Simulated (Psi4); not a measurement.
# HF (hydrogen fluoride) at B3LYP/pcseg-1

Aim: a single-point energy of HF (hydrogen fluoride). The job is set up through a QCSchema input.

Program for the calculation: Psi4 1.11.

15 further runs of the same task are left out: 15 set aside as unsound or not needed.

**Measured values to compare with.**

From NIST CCCBDB, for the gas: dipole moment 1.82 D.

The runs below are set against these values where they give the same quantity.

## Step 1: The system as given

HF: 2 atoms, total charge 0, spin state singlet. SMILES: `F`. The coordinates come from a PBE0-D4/def2-TZVP relaxation.

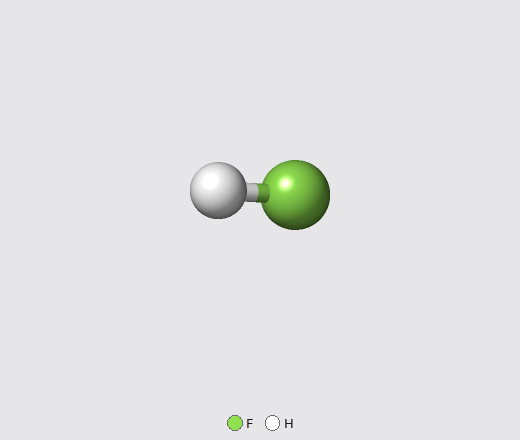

Viewed from a chosen angle; fluorine green, hydrogen white.

## Step 2: The energy at B3LYP/pcseg-1

Input file input.json:

```json
{
 "schema_name": "qcschema_input",
 "schema_version": 1,
 "molecule": {
  "schema_name": "qcschema_molecule",
  "schema_version": 2,
  "symbols": ["F", "H"],
  "geometry": [-0.73699319, 0.2732544, -0.37114221, 0.73699319, -0.2732544, 0.37114221],
  "molecular_charge": 0,
  "molecular_multiplicity": 1,
  "fix_symmetry": "c1"
 },
 "driver": "energy",
 "model": {
  "method": "b3lyp",
  "basis": "pcseg-1"
 },
 "keywords": {
  "puream": true,
  "e_convergence": 1e-09,
  "d_convergence": 1e-08,
  "scf_type": "pk",
  "dft_radial_points": 99,
  "dft_spherical_points": 590,
  "scf_properties": ["DIPOLE", "WIBERG_LOWDIN_INDICES", "QUADRUPOLE"]
 }
}
```

Launch:

```bash
$ psi4 --qcschema input.json -n 1 --memory 1600MB
```

stdout:

```text
[...]
  Running in c1 symmetry.
[...]
  Nuclear repulsion =    5.176952304055543
[...]
  Multiplicity = 1
[...]
  Nalpha       = 5
  Nbeta        = 5
[...]
    Number of basis functions: 19
[...]
   @RKS iter   1:  -100.36330942402344   -1.87345e-01   2.20197e-02 ADIIS/DIIS
[...]
   @RKS iter   8:  -100.41888126689830   -2.55795e-13   9.49015e-10 DIIS
[...]
    Orbital Energies [Eh]
    ---------------------
    Doubly Occupied:
       1A    -24.654118     2A     -1.193389     3A     -0.539769
       4A     -0.401331     5A     -0.401331
[...]
  @RKS Final Energy:  -100.41888126689830
   => Energetics <=
    Nuclear Repulsion Energy =              5.1769523040555434
    One-Electron Energy =                -150.5292455886581706
    Two-Electron Energy =                  53.6952237422659593
    DFT Exchange-Correlation Energy =      -8.7618117245616158
    Empirical Dispersion Energy =           0.0000000000000000
    VV10 Nonlocal Energy =                  0.0000000000000000
    Total Energy =                       -100.4188812668982820
[...]
 Multipole Moments:
 ------------------------------------------------------------------------------------
     Multipole            Electronic (a.u.)      Nuclear  (a.u.)        Total (a.u.)
 ------------------------------------------------------------------------------------
 L = 1.  Multiply by 2.5417464519 to convert [e a0] to [Debye]
 Dipole X            :          0.0000000           -0.0000000            0.0000000
 Dipole Y            :          0.0000000            0.0000000            0.0000000
 Dipole Z            :         -0.1206900            0.8627082            0.7420182
 Magnitude           :                                                    0.7420182
 L = 2.  Multiply by 1.3450342976 to convert [e a0^2] to [Debye ang]
 Quadrupole XX       :         -4.1563706            0.0000000           -4.1563706
 Quadrupole XY       :          0.0000000           -0.0000000            0.0000000
[...]
```

The result, in JSON:

```text
{
 "driver": "energy",
 "model": {
  "method": "b3lyp",
  "basis": "pcseg-1"
 },
 "success": true,
 "return_result": -100.4188812668983,
 "properties": {
  "calcinfo_nbasis": 19,
  "calcinfo_nmo": 19,
  "calcinfo_nalpha": 5,
  "calcinfo_nbeta": 5,
  "calcinfo_natom": 2,
  "nuclear_repulsion_energy": 5.176952304055543,
  "return_energy": -100.4188812668983,
  "scf_one_electron_energy": -150.52924558865817,
  "scf_two_electron_energy": 53.69522374226596,
  "scf_xc_energy": -8.761811724561616,
  "scf_dipole_moment": [6.8296389780481e-16, 4.0346730367487e-16, 0.7420181934357732],
  "scf_total_energy": -100.4188812668983,
  "scf_iterations": 8
 }
}
```

Wall time 2.2 s (1 thread of Intel Xeon Platinum 8488C (Sapphire Rapids), shared host); peak memory 0.26 GiB.

## Step 3: What came out

Level: B3LYP/pcseg-1.

```
     quantity          value
 total energy  -100.41888 Eh
dipole moment         1.89 D
  HOMO energy      -10.92 eV
  LUMO energy        0.78 eV
HOMO–LUMO gap       11.70 eV
```

**Reading.** Experiment gives 1.82 D for the dipole moment (NIST CCCBDB), so the computed value is 0.07 D (4 %) too high.
